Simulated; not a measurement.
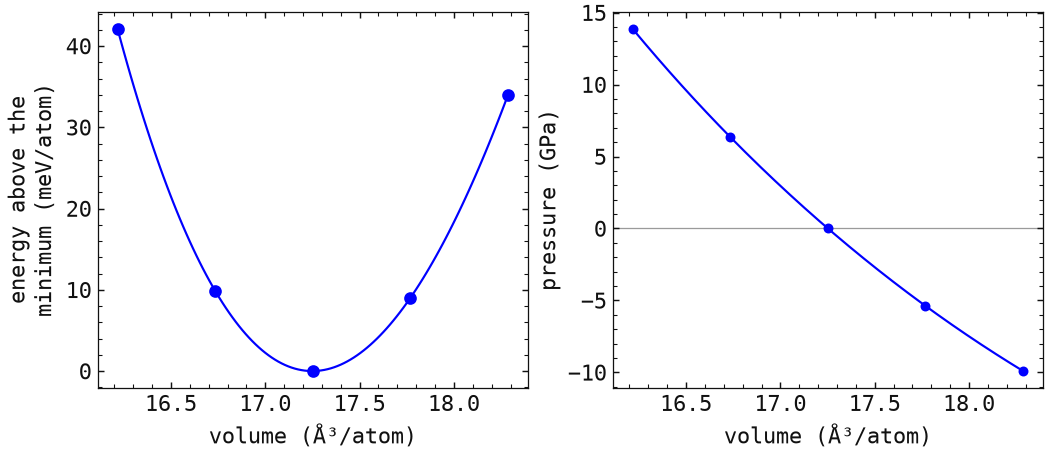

The figure shows the energy above the minimum and pressure against volume for Nb₃Au₂, space group I4/mmm (No. 139).

Structure:
```
Nb Au
1.0
    -1.68794    1.68794    7.56888
     1.68794   -1.68794    7.56888
     1.68794    1.68794   -7.56888
Nb Au
3 2
Direct
  0.40004 0.40004 0.00000
  0.59996 0.59996 0.00000
  0.00000 0.00000 0.00000
  0.19971 0.19971 0.00000
  0.80029 0.80029 0.00000
```

Method: third-order Birch-Murnaghan fit to density functional energies at scaled volumes of the given relaxed cell, shape and atoms relaxed at each volume; energies count from the fitted minimum; plane waves with PAW datasets, Γ-centred k mesh. Level: PBEsol, no spin polarisation.

- wave cutoff: 420 eV
- k mesh: 14×14×14
- occupations: Gaussian
- smearing width: 0.1 eV

Q: Give the fitted equation-of-state parameters.

A: A third-order Birch–Murnaghan fit gives V0 = 17.25 Å³/atom, B0 = 195 GPa and B′ = 4.6.

Q: What does the pressure do across the range?

A: It falls from 13.87 GPa at volume 16.217 Å³/atom to −9.91 GPa at 18.287 Å³/atom, and changes sign near 17.25 Å³/atom.

Q: Is there a gap?

A: No, the levels on the k mesh show a metal at every point.

Wall-clock times with 5 atoms in the input, where recorded: PBEsol cell relaxation, 94 s on one thread of AMD EPYC 9R45 (Zen 5); PBEsol fixed-volume relaxation (4 runs), 2.9 to 4.3 min each on one thread of Arm Neoverse V2. Each time covers all that its run computed. The hosts were shared, so the times are rough. The program was a development build.
